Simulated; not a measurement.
# Angle-resolved view of the (100) face of CsCl-type SnSb (slab Sn2Sb3), part 4 of 4

Aim: the bands that angle-resolved photoemission would see on the (100) face of CsCl-type SnSb (slab Sn2Sb3), and the vacuum level.

DFT, PBEsol, plane-wave PAW, default files, scalar-relativistic (the session's first sound run).

So far, work function, upper face (eV): step 2 (relaxation, PBEsol) 4.63; step 3 (layer-resolved bands, DOS and potential, PBEsol) 4.64; step 4 (with spin–orbit coupling, PBEsol spin-orbit) 4.60; step 5 (core levels by total-energy differences, PBEsol) 4.55.

## 6. Maps in the surface zone

System of this step: Sn2Sb3. The cell holds 5 atoms: 3 Sb and 2 Sn. Its edges and angles: a = 3.502 Å, b = 3.502 Å, c = 21.004 Å, α = 90.0°, β = 90.0°, γ = 90.0°. It derives from SnSb. How the cell was made: not stoichiometric; both faces alike. Regions: L1, 1 atom (1 Sb); L2, 1 atom (1 Sn); L3, 1 atom (1 Sb); rest, 2 atoms (1 Sn and 1 Sb). Vacuum lies along c.

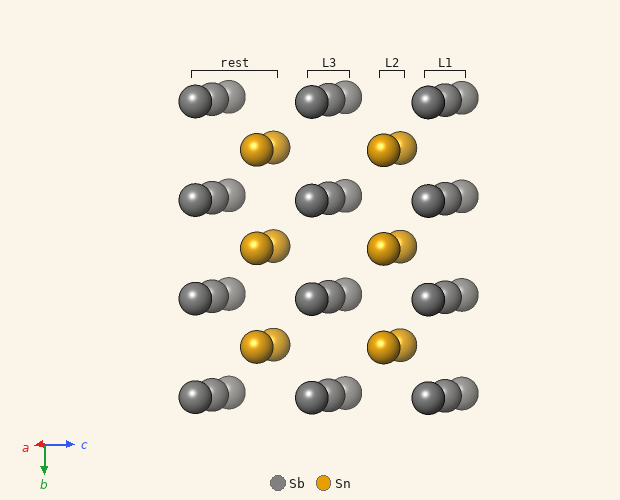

The cell of this step (antimony grey, tin orange). 2×3×1 cells are drawn. Some periodic images of atoms are drawn too.

Analysers record intensity over the zone at fixed energy, so the same weights are taken on a square grid of wave vectors.

Input file input.yaml:

```yaml
crystal:
  lattice:
    - [3.502, 0.0, 0.0]
    - [0.0, 3.502, 0.0]
    - [0.0, 0.0, 21.004]
  atoms:
    - { symbol: Sb, position: [1.0, 1.0, 0.6998776601] }
    - { symbol: Sn, position: [0.5, 0.5, 0.6088502194] }
    - { symbol: Sb, position: [1.0, 1.0, 0.5] }
    - { symbol: Sn, position: [0.5, 0.5, 0.3911497806] }
    - { symbol: Sb, position: [1.0, 1.0, 0.3001223399] }
kpoints:
  mp_grid: { grid: [10, 10, 1] }
scf:
  occupations: { method: fermi_dirac, width: 0.05 }
  n_extra_bands: 9
hamiltonian:
  xc: pbesol
  pseudopotentials: { kind: paw }
output:
  forces: true
  write_potential: true
  volumetric_format: []
  eigenstates:
    kpoints:
      - [0.380215, 0.380215, 0.0]
      - [0.4318638, 0.380215, 0.0]
      - [0.4835125, 0.380215, 0.0]
      - [-0.4648387, 0.380215, 0.0]
      - [-0.41319, 0.380215, 0.0]
      - [-0.3615412, 0.380215, 0.0]
      # [... 83 more points ...]
      - [0.0, -0.0516487, 0.0]
      - [0.0, 0.0, 0.0]
    e_range: [-3.0, 1.5]
    unfold:
      supercell_matrix: [[1, 0, 0], [0, 1, 0], [0, 0, 1]]
      layers:
        axis: 3
        edges: [0.109682, 0.418362, 0.418462, 0.581538, 0.581638, 0.890317]
```

On the command line:

```sh
$ dft run input.yaml --threads 4 --pin off --max-ram 8192MiB --backend cpu --events-out ev --progress --plain --runs-dir out
```

Numbers of over 12 decimals in the logs are rounded to 6 here.

Output:

```text
[...]
Crystal: 5 atoms, lattice volume = 257.593 Å³
Basis set: ecut = 420 eV, 5003 PW (Γ), exchange–correlation on 48×48×288 points (8 copies of the dense FFT grid, shifted against one another)
Bands: 46, of which v1, the nominal top of the filled ones, is band 37 counted from 1 (36 counted from 0)
Symmetry: 16 space group operations
[...]
k-points: 21 of 100
[...]
SCF iter   1: F=—  HF=-31122.449506 eV  |F-HF|=—  |Δ(HF+E_count)|=         —  Δρ=2.13e-3  dr2=2.96e-2  ethr=1.77e-3  ⟨swp⟩=10.0  Hψ=4469  notcnv=0  defer=10
[...]
SCF iter   7: F=-31122.441018 eV  HF=-31122.441018 eV  |F-HF|=7.01e-9  |Δ(HF+E_count)|=   1.83e-8  Δρ=1.21e-6  dr2=9.10e-9  ethr=1.37e-10  ⟨swp⟩=11.0  Hψ=6529  notcnv=0
SCF 1 converged in 7 iterations: F = -31122.441018 eV  dr2 = 9.10e-9
[...]
SCF converged after 7 iterations
Free energy (F): -31122.441018 eV
[...]
Internal energy: -31122.405854 eV  (E = F + TS)
E sigma→0 (E₀):  -31122.423436 eV
Entropy (-TS):   -0.035164 eV (-7.033 meV/atom)
Fermi energy:    3.580076 eV
[...]
--- Forces (eV/Å), atoms counted from 1 ---
  atom   1  Sb     0.00000000     0.00000000     0.22169544
  atom   2  Sn    -0.00000000     0.00000000    -0.29364980
  atom   3  Sb    -0.00000000     0.00000000     0.00000000
  atom   4  Sn    -0.00000000     0.00000000     0.29364980
  atom   5  Sb     0.00000000     0.00000000    -0.22169544
  max |Σ_I F_I| component: 2.78e-17 eV/Å
--- Band table (eV; the first three rows and the last of 21) ---
  k-point 0: bands = [... 33 lower, 4.0050, 4.5024, 4.5024, 4.9004, 5.5765, 5.5765, 6.7795, 7.5342, ... 5 higher]
  k-point 1: bands = [... 33 lower, 3.6361, 4.1337, 4.4260, 4.6241, 5.4836, 5.6648, 7.0825, 7.4468, ... 5 higher]
  k-point 2: bands = [... 33 lower, 2.1977, 4.1603, 4.5129, 4.6115, 4.9797, 5.9130, 6.6255, 6.9428, ... 5 higher]
  k-point 20: bands = [... 33 lower, -0.2560, 1.0210, 1.0210, 2.4914, 3.2474, 3.6978, 3.7275, 3.7275, ... 5 higher]
```

It took 11 s on 4 threads of AMD EPYC 7B13 (Zen 3), shared host; peak memory 0.95 GiB; 43 s of CPU time.

This step gave:

| Property | Result |
| --- | --- |
| free energy | -31122.4410 eV |
| energy at zero smearing | -31122.4234 eV |
| smearing term TS | 0.03516 eV |
| Fermi energy | 3.580 eV |
| symmetry operations | 16 |
| work function, upper face | 4.637 eV |
| work function, lower face | 4.637 eV |

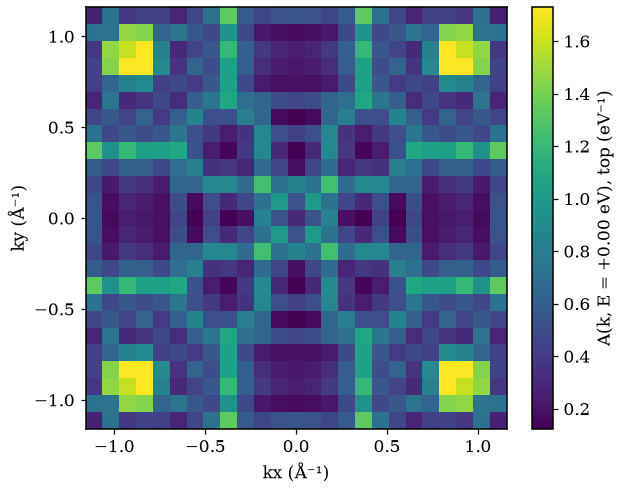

A(k, E = +0.00 eV), top over kx and ky. Zero: Fermi level; centre [0, 0, 0]; axes [1, 0, 0], [0, 1, 0].

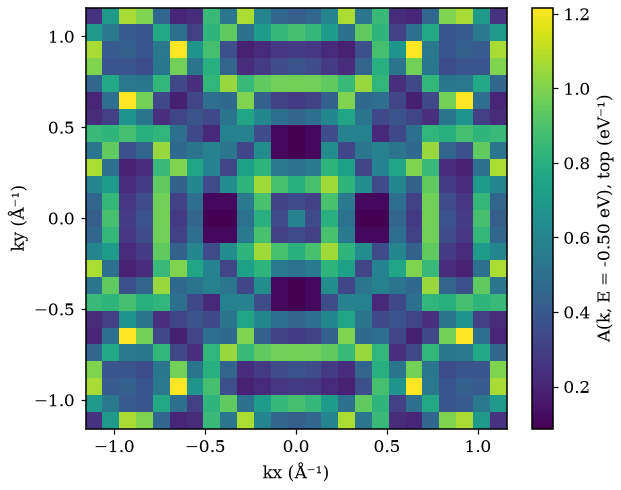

A(k, E = -0.50 eV), top over kx and ky. Zero: Fermi level; centre [0, 0, 0]; axes [1, 0, 0], [0, 1, 0].

Levels are drawn here with a half width of 0.2 eV, so heights of A(k,E) don't compare between steps with other widths.

In the map at +0.00 eV the intensity peaks 1.18 Å⁻¹ from the map's centre (the map runs past the first zone), and 49 % of the points pass 30 % of that peak; the grid step of 0.09 Å⁻¹ is coarse against sharp contours.

## 7. What came out

```
work function                                                   : 4.64 eV
states held at the top                                          : 0.12 eV at M (49 % on each face); 0.92 eV at Γ (47 % on each face)
Sb core shifts among the listed atoms, from the last listed one : -0.10 to +0.00 eV
```

What this shows: The Fermi level of the (100) face of CsCl-type SnSb (slab Sn2Sb3) lies 4.64 eV below the vacuum. 2 levels of weight over 0.3 between −3.0 and 3.0 eV at the labelled points keep to the outer layers (over 36 % in the top region, under 6 % in the middle), as surface states do (in so thin a slab a quantum-well level with a node in the middle can look the same); of these the nearest to the zero is at 0.12 eV (M), an empty state that only inverse or two-photon photoemission would see. Core shifts: Sb -0.10 to +0.00 eV. At 21.2 eV the valence spectrum has its highest listed peaks within 10.8 eV at 0.3 eV (Sb 5p), 1.4 eV (Sb 5p) and 2.6 eV (Sb 5p). At 1486.7 eV the valence spectrum has its highest listed peaks within 13 eV at 0.3 eV (Sb 5p), 1.4 eV (Sb 5p), 2.6 eV (Sb 5p), 7.0 eV (mixed, Sn 5s leading) and 9.2 eV (Sb 5s), and the deeper Sb 4d line at 28.9 eV is higher still (without the spin–orbit splitting that a measurement shows). The shell named is the one with most of the intensity, cross sections included, not always the one with most states there. In the main run, from 1486.7 eV towards hard X-rays the Sb 5s share grows by 11 points, as its cross section falls more slowly with photon energy than those of the shells it gains on. With spin-orbit coupling on, the work function moves from 4.64 to 4.60 eV. Semilocal functionals put filled localised shells such as Sb 4d too near the top of the filled states. Small or evenly spaced maxima in the DOS and spectra can be ripples of the k-mesh or the slab's few quantum-well levels. The slab's own atoms span 8.4 Å, so bulk bands appear as a few quantum-well levels, and states of the two faces can mix.

[Logs are printed without paths, hosts, clocks, repeated set-up lines and the standing remarks that a program may print on its own settings, such as how far it seeks lower states.]

[Hosts, paths, dates, database ids (printed as entryN), source tags and the programs' standing remarks are cut or masked in the printed files.]

[Maps of the electrostatic potential energy from the program leave out the sawtooth potential of an applied field or a dipole correction, so their vacuum need not be flat; work functions include it.]
